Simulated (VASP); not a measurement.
# In2O3: what each functional gives, and what it costs, part 4 of 5

Which functional reproduces the measured band gap of In2O3, and what does it cost? LASPH is on for some levels and off for others; the table marks which. The start is a cell from a database of measured crystal structures.

VASP 6.6.1, plane waves and PAW; the level of theory is named at each step.

So far, least gap on mesh and path (eV): step 2 (bands, level LDA, k 3×3×3) 1.20; step 3 (bands, level r2SCAN, k 3×3×3) 1.89; step 4 (bands, level TB-mBJ, k 3×3×3) 3.27; step 5 (bands, level BLYP, k 3×3×3) 1.39; step 6 (bands, level SCAN, k 3×3×3) 1.79.

## (8) Bands with HSE06, k 3×3×3

This step: HSE06; plane waves and PAW (In_d, O) (VASP 6.6.1).

HSE06 mixes in a quarter of exact exchange at short range, at far higher cost; in semiconductors this cures much of the gap error, while metals seldom gain.

INCAR reads:

```
SYSTEM = In2O3
PREC = Accurate
ENCUT = 520
EDIFF = 1E-06
NELM = 100
ISMEAR = 0
SIGMA = 0.02
LREAL = .FALSE.
ALGO = Normal
LHFCALC = .TRUE.
AEXX = 0.25
GGA = PE
HFSCREEN = 0.2
LASPH = .TRUE.
NBANDS = 54
PRECFOCK = Fast
LORBIT = 11
LWAVE = .FALSE.
LCHARG = .FALSE.
KPAR = 2
```

POSCAR reads:

```
In2O3
1.0
    2.7435000000      1.5839604635      4.8366666667
   -2.7435000000      1.5839604635      4.8366666667
    0.0000000000     -3.1679209270      4.8366666667
In O
4 6
Direct
    0.3573100000      0.3573100000      0.3573100000
    0.1426900000      0.1426900000      0.1426900000
    0.6426900000      0.6426900000      0.6426900000
    0.8573100000      0.8573100000      0.8573100000
    0.5480000000      0.9520000000      0.2500000000
    0.2500000000      0.5480000000      0.9520000000
    0.9520000000      0.2500000000      0.5480000000
    0.4520000000      0.0480000000      0.7500000000
    0.7500000000      0.4520000000      0.0480000000
    0.0480000000      0.7500000000      0.4520000000
```

KPOINTS reads:

```
Automatic mesh
0
Gamma
3 3 3
0 0 0
```

KPOINTS_OPT reads:

```
Line mode
6
Line-mode
Reciprocal
  0.00000000   0.00000000   0.00000000 GAMMA
  0.50000000   0.00000000   0.00000000 L

  0.50000000   0.00000000   0.00000000 L
  0.50000000   0.23816651  -0.23816651 B1

  0.76183349   0.50000000   0.23816651 B
  0.50000000   0.50000000   0.50000000 Z

  0.50000000   0.50000000   0.50000000 Z
  0.00000000   0.00000000   0.00000000 GAMMA

  0.00000000   0.00000000   0.00000000 GAMMA
  0.36908326   0.00000000  -0.36908326 X

  0.63091674   0.36908326   0.00000000 Q
  0.50000000   0.50000000   0.00000000 F

  0.50000000   0.50000000   0.00000000 F
  0.63091674   0.63091674   0.23816651 P1

  0.63091674   0.63091674   0.23816651 P1
  0.50000000   0.50000000   0.50000000 Z

  0.50000000   0.00000000   0.00000000 L
  0.76183349   0.36908326   0.36908326 P
```

Potentials, in the order of the species: In_d and O (PBE family, release 64).

The WAVECAR or CHGCAR of an earlier step is read.

The run is started by

```console
mpirun -np 8 vasp_std
```

Log:

```text
[banner, memory and clock lines left out]
running    8 mpi-ranks, on    1 nodes
[...]
|                                                                             |
|           W    W    AA    RRRRR   N    N  II  N    N   GGGG   !!!           |
|           W    W   A  A   R    R  NN   N  II  NN   N  G    G  !!!           |
|           W    W  A    A  R    R  N N  N  II  N N  N  G       !!!           |
|           W WW W  AAAAAA  RRRRR   N  N N  II  N  N N  G  GGG   !            |
|           WW  WW  A    A  R   R   N   NN  II  N   NN  G    G                |
|           W    W  A    A  R    R  N    N  II  N    N   GGGG   !!!           |
|                                                                             |
|     For optimal performance we recommend to set                             |
|       NCORE = 2 up to number-of-cores-per-socket                            |
|     NCORE specifies how many cores store one orbital (NPAR=cpu/NCORE).      |
|     This setting can greatly improve the performance of VASP for DFT.       |
[...]
DAV:  10    -0.701569700309E+02    0.19969E-05   -0.29512E-06   624   0.140E-02    0.227E-01
DAV:  11    -0.701569701266E+02   -0.95706E-07   -0.12190E-06   528   0.891E-03
   1 F= -.70156970E+02 E0= -.70156970E+02  d E =-.101378E-20
 Start KPOINTS_OPT (optional k-point list driver)
k-point batch [1-6\54]
       N       E                     dE             ncg
DAV:   1     0.596310488436E+04    0.66258E+03      704
DAV:   2    -0.818433174903E+03   -0.67815E+04      672
DAV:   3    -0.236913599845E+04   -0.15507E+04      736
DAV:   4    -0.251814812750E+04   -0.14901E+03      872
[...]
DAV:   8    -0.252418223436E+04   -0.14792E-03      992
DAV:   9    -0.252418223697E+04   -0.26091E-05      712
DAV:  10    -0.252418223711E+04   -0.14353E-06      536
[...]
k-point batch [49-54\54]
       N       E                     dE             ncg
DAV:   1     0.600079826973E+04   -0.69001E+04      720
DAV:   2    -0.829681742507E+03   -0.68305E+04      672
DAV:   3    -0.238179728797E+04   -0.15521E+04      736
DAV:   4    -0.252669457778E+04   -0.14490E+03      848
[...]
DAV:   8    -0.253252508172E+04   -0.77441E-04      984
DAV:   9    -0.253252508321E+04   -0.14965E-05      608
DAV:  10    -0.253252508336E+04   -0.14975E-06      504
```

The job ended after 65 min (8 MPI ranks of AMD EPYC 7R43, shared host; peak memory 2.6 GiB; 8.3 h of CPU time).

Parts of OUTCAR (step 8):

```text
 POSITION                                       TOTAL-FORCE (eV/Angst)
 -----------------------------------------------------------------------------------
      0.00000      0.00000      5.18457        -0.000000      0.000000     -0.092933
      0.00000      0.00000      2.07043        -0.000000      0.000000      0.092933
      0.00000      0.00000      9.32543        -0.000000      0.000000      0.092933
      0.00000      0.00000     12.43957        -0.000000      0.000000     -0.092933
     -1.10837      1.58396      8.46417        -0.102069      0.000000     -0.000000
     -0.81756     -1.75186      8.46417         0.051035     -0.088394     -0.000000
      1.92594      0.16790      8.46417         0.051035      0.088394     -0.000000
      1.10837     -1.58396      6.04583         0.102069      0.000000     -0.000000
      0.81756      1.75186      6.04583        -0.051035      0.088394     -0.000000
     -1.92594     -0.16790      6.04583        -0.051035     -0.088394     -0.000000
 -----------------------------------------------------------------------------------
    total drift:                                0.000001     -0.000008     -0.000000

  FREE ENERGIE OF THE ION-ELECTRON SYSTEM (eV)
  ---------------------------------------------------
  free  energy   TOTEN  =       -70.1569701266 eV

  energy  without entropy=      -70.1569701266  energy(sigma->0) =      -70.15697013

[... 1 part as in an earlier step ...]

[... 2 further parts left out ...]
[key lines of the parts left out:]
E-fermi :   4.5926
```

The k-mesh is coarse for exact exchange; levels may shift by about 0.1 eV on a finer one.

The electronic bands at the labelled points (eV, zero at the valence-band top; v1 is the highest filled band, c1 the lowest empty one):

```tsv
point	v4	v3	v2	v1	c1	c2	c3	c4
Γ	-0.27	-0.27	0.00	0.00	2.84	7.34	8.22	9.31
L	-0.74	-0.74	-0.07	-0.07	6.72	6.72	7.76	7.76
B1	-0.36	-0.36	-0.15	-0.15	7.42	7.42	7.77	7.77
jump to B	-0.36	-0.36	-0.15	-0.15	7.42	7.42	7.77	7.77
Z	-0.18	-0.18	-0.18	-0.18	6.09	6.09	9.26	9.26
Γ	-0.27	-0.27	0.00	0.00	2.84	7.34	8.22	9.31
X	-0.50	-0.26	-0.19	-0.06	7.11	7.34	7.58	8.17
jump to Q	-0.50	-0.26	-0.19	-0.06	7.11	7.34	7.58	8.17
F	-0.60	-0.30	-0.06	-0.04	7.00	7.33	8.46	8.50
P1	-0.43	-0.37	-0.32	-0.09	7.30	7.45	7.60	8.59
Z	-0.18	-0.18	-0.18	-0.18	6.09	6.09	9.26	9.26
jump to L	-0.74	-0.74	-0.07	-0.07	6.72	6.72	7.76	7.76
P	-0.43	-0.37	-0.32	-0.09	7.30	7.45	7.60	8.59
```

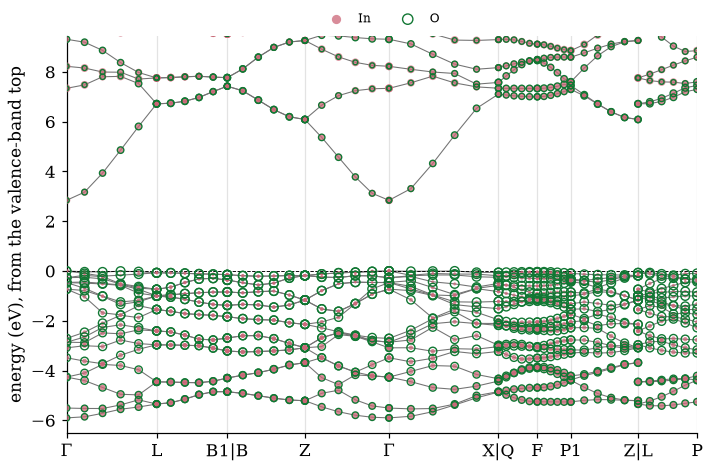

Electronic bands along the path; dots are coloured as in the legend, and their area grows with the weight.

The gap is 2.84 eV, direct at Γ. Against LDA that is +1.64 eV; this run took 30 times the core time, on fewer points of the path.

## (9) Bands with LDA + SOC

This step: LDA, spin-orbit coupling; plane waves and PAW (In_d, O) (VASP 6.6.1).

Spin-orbit coupling needs spinors and the noncollinear program, where each band holds one electron.

INCAR reads:

```
SYSTEM = In2O3
PREC = Accurate
ENCUT = 520
EDIFF = 1E-06
NELM = 100
ISMEAR = 0
SIGMA = 0.02
LREAL = .FALSE.
ALGO = Normal
GGA = CA
LNONCOLLINEAR = .TRUE.
MAGMOM = 0 0 0 0 0 0 0 0 0 0 0 0 0 0 0 0 0 0 0 0 0 0 0 0 0 0 0 0 0 0
NBANDS = 108
GGA_COMPAT = .FALSE.
LASPH = .TRUE.
LSORBIT = .TRUE.
LORBIT = 11
LWAVE = .FALSE.
LCHARG = .FALSE.
KPAR = 8
```

POSCAR is that of step 8.

KPOINTS reads:

```
Automatic mesh
0
Gamma
4 4 4
0 0 0
```

KPOINTS_OPT, as its differences from that of step 8:

```diff
@@ -1,3 +1,3 @@
 Line mode
-6
+12
 Line-mode
```

The run is started by

```console
mpirun -np 8 vasp_ncl
```

Log:

```text
[banner, memory and clock lines left out]
running    8 mpi-ranks, on    1 nodes
[...]
[... a notice as in an earlier step ...]

 [... a notice as in an earlier step ...]

 LDA part: xc-table for (Slater(with rela. corr.)+CA(PZ))
 , standard interpolation
 POSCAR, INCAR and KPOINTS ok, starting setup
[...]
entering main loop
       N       E                     dE             d eps       ncg     rms          rms(c)
DAV:   1     0.144480859374E+04    0.14448E+04   -0.38056E+04  2856   0.235E+03
DAV:   2     0.304562684835E+03   -0.11402E+04   -0.10866E+04  2824   0.699E+02
DAV:   3    -0.291927148861E+02   -0.33376E+03   -0.31411E+03  2988   0.313E+02
DAV:   4    -0.718851665838E+02   -0.42692E+02   -0.41904E+02  3816   0.118E+02
[...]
DAV:  12    -0.640182739218E+02   -0.47483E-04   -0.59395E-04  3832   0.209E-01    0.634E-02
DAV:  13    -0.640182696130E+02    0.43089E-05   -0.36032E-05  3816   0.730E-02    0.351E-02
DAV:  14    -0.640182703122E+02   -0.69923E-06   -0.58217E-06  3520   0.195E-02
   1 F= -.64018270E+02 E0= -.64018270E+02  d E =-.497318E-24  mag=    -0.0000     0.0000    -0.0000
 Start KPOINTS_OPT (optional k-point list driver)
k-point batch [1-13\108]
       N       E                     dE             ncg
DAV:   1     0.154278343637E+05    0.43717E+04     2892
DAV:   2     0.951820448807E+03   -0.14476E+05     2808
DAV:   3    -0.313349567727E+04   -0.40853E+04     3032
DAV:   4    -0.363763647129E+04   -0.50414E+03     3724
[...]
DAV:   8    -0.365380641688E+04   -0.41563E-03     4400
DAV:   9    -0.365380643022E+04   -0.13346E-04     4080
DAV:  10    -0.365380643063E+04   -0.40478E-06     2152
[...]
k-point batch [105-108\108]
       N       E                     dE             ncg
DAV:   1     0.219433965212E+05   -0.38092E+04      888
DAV:   2     0.174506721006E+05   -0.44927E+04      864
DAV:   3     0.161712553090E+05   -0.12794E+04      928
DAV:   4     0.160084699228E+05   -0.16279E+03     1120
[...]
DAV:   8     0.160026804979E+05   -0.12244E-03     1368
DAV:   9     0.160026804940E+05   -0.38895E-05     1216
DAV:  10     0.160026804939E+05   -0.12525E-06      664
```

It took 11 min on 8 MPI ranks; peak memory 6.7 GiB; 90 min of CPU time.

OUTCAR, selected parts (step 9):

```text
  Total       -1.7020692     -1.7020692     -2.1375541      0.0000000     -0.0000000      0.0000000
  in kB      -21.6242512    -21.6242512    -27.1569493      0.0000000     -0.0000000      0.0000000
  external PRESSURE =     -23.4684839 kB  Pullay stress =       0.0000000 kB

 POSITION                                       TOTAL-FORCE (eV/Angst)
 -----------------------------------------------------------------------------------
      0.00000      0.00000      5.18457         0.000000     -0.000000     -0.095052
      0.00000      0.00000      2.07043         0.000000     -0.000000      0.095052
      0.00000      0.00000      9.32543         0.000000     -0.000000      0.095052
      0.00000      0.00000     12.43957         0.000000     -0.000000     -0.095052
     -1.10837      1.58396      8.46417        -0.174745     -0.000000      0.000000
     -0.81756     -1.75186      8.46417         0.087373     -0.151334      0.000000
      1.92594      0.16790      8.46417         0.087373      0.151334      0.000000
      1.10837     -1.58396      6.04583         0.174745     -0.000000     -0.000000
      0.81756      1.75186      6.04583        -0.087373      0.151334      0.000000
     -1.92594     -0.16790      6.04583        -0.087373     -0.151334      0.000000
 -----------------------------------------------------------------------------------
    total drift:                               -0.000000      0.000000      0.000000

  FREE ENERGIE OF THE ION-ELECTRON SYSTEM (eV)
  ---------------------------------------------------
  free  energy   TOTEN  =       -64.0182703122 eV

  energy  without entropy=      -64.0182703122  energy(sigma->0) =      -64.01827031

 magnetization (x)
# of ion       s       p       d       tot
------------------------------------------
    1        0.000  -0.000   0.000  -0.000
    2       -0.000  -0.000   0.000  -0.000
    3       -0.000  -0.000   0.000  -0.000
    4       -0.000  -0.000   0.000  -0.000
    5        0.000  -0.000   0.000  -0.000
    6       -0.000   0.000   0.000   0.000
    7       -0.000   0.000   0.000   0.000
    8        0.000  -0.000   0.000  -0.000
    9       -0.000   0.000   0.000   0.000
   10       -0.000   0.000   0.000   0.000
--------------------------------------------------
tot          0.000   0.000   0.000   0.000

 magnetization (y)
# of ion       s       p       d       tot
------------------------------------------
    1        0.000   0.000  -0.000  -0.000
    2        0.000  -0.000   0.000   0.000
    3        0.000   0.000  -0.000  -0.000
    4        0.000  -0.000   0.000   0.000
    5        0.000   0.000   0.000   0.000
    6        0.000  -0.000   0.000  -0.000
    7       -0.000   0.000   0.000   0.000
    8       -0.000   0.000   0.000  -0.000
    9        0.000  -0.000   0.000  -0.000
   10       -0.000   0.000   0.000   0.000
--------------------------------------------------
tot          0.000  -0.000   0.000  -0.000

 magnetization (z)
# of ion       s       p       d       tot
------------------------------------------
    1        0.000  -0.000   0.000   0.000
    2       -0.000   0.000  -0.000  -0.000
    3        0.000  -0.000   0.000   0.000
    4       -0.000   0.000  -0.000  -0.000
    5        0.000   0.000   0.000   0.000
    6        0.000   0.000   0.000   0.000
    7       -0.000  -0.000   0.000  -0.000
    8        0.000   0.000   0.000   0.000
    9        0.000   0.000   0.000   0.000
   10       -0.000  -0.000   0.000  -0.000
--------------------------------------------------
tot          0.000   0.000  -0.000  -0.000

[... 1 part as in an earlier step ...]

[... 2 further parts left out ...]
[key lines of the parts left out:]
E-fermi :   5.3800
```

LASPH is switched on together with spin-orbit coupling, so the change from the scalar run holds both. At this level the cell is under a tension of 2.3 GPa, so at these settings it is away from equilibrium.

The electronic bands at the labelled points (eV, zero at the valence-band top; v1 is the highest filled band, c1 the lowest empty one):

```tsv
point	v4	v3	v2	v1	c1	c2	c3	c4
Γ	-0.05	-0.05	-0.04	-0.04	1.20	1.20	5.40	5.40
L	-0.07	-0.07	-0.07	-0.07	4.87	4.87	4.87	4.87
B1	-0.16	-0.16	-0.16	-0.16	5.47	5.47	5.48	5.48
jump to B	-0.16	-0.16	-0.16	-0.16	5.47	5.47	5.48	5.48
Z	-0.20	-0.20	-0.20	-0.20	4.32	4.32	4.32	4.32
Γ	-0.05	-0.05	-0.04	-0.04	1.20	1.20	5.40	5.40
X	-0.22	-0.22	-0.07	-0.07	5.19	5.19	5.41	5.41
jump to Q	-0.22	-0.22	-0.07	-0.07	5.19	5.19	5.41	5.41
F	-0.09	-0.09	-0.04	-0.04	5.10	5.10	5.41	5.41
P1	-0.32	-0.32	-0.11	-0.11	5.36	5.36	5.53	5.53
Z	-0.20	-0.20	-0.20	-0.20	4.32	4.32	4.32	4.32
jump to L	-0.07	-0.07	-0.07	-0.07	4.87	4.87	4.87	4.87
P	-0.32	-0.32	-0.11	-0.11	5.36	5.36	5.53	5.53
```

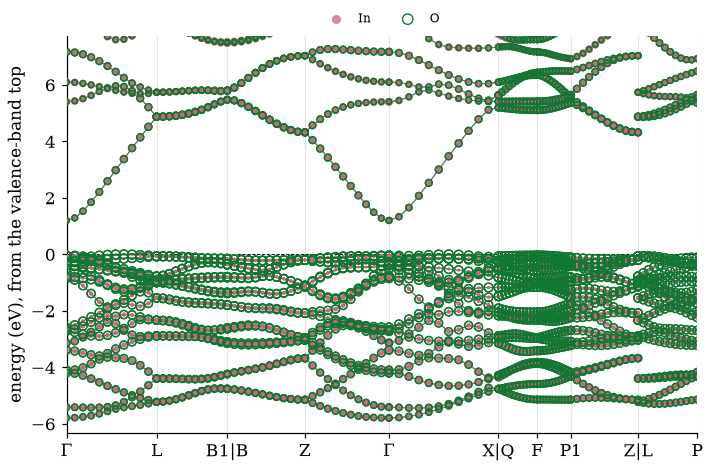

Electronic bands along the path; dots are coloured as in the legend, and their area grows with the weight.

The gap is 1.20 eV, indirect. That is the gap of LDA again, on another mesh; this run took 5.2 times the core time. The gap lies -1.88 eV from the measured 3.08 eV.

[end of part 4 of 5]

[Lines on the potential files, build, host, timing and source positions are cut from VASP's logs without a mark.]

[Logs are printed without paths, hosts, clocks, repeated set-up lines and the standing remarks that a program may print on its own settings, such as how far it seeks lower states.]

[Hosts, paths, dates, database ids (printed as entryN), source tags and the programs' standing remarks are cut or masked in the printed files.]

[A measured line is paired with the nearest computed mode of its activity, which favours agreement.]

[In band tables of VASP the shares of atoms and orbitals are scaled to a sum of 1 inside the atoms' spheres.]
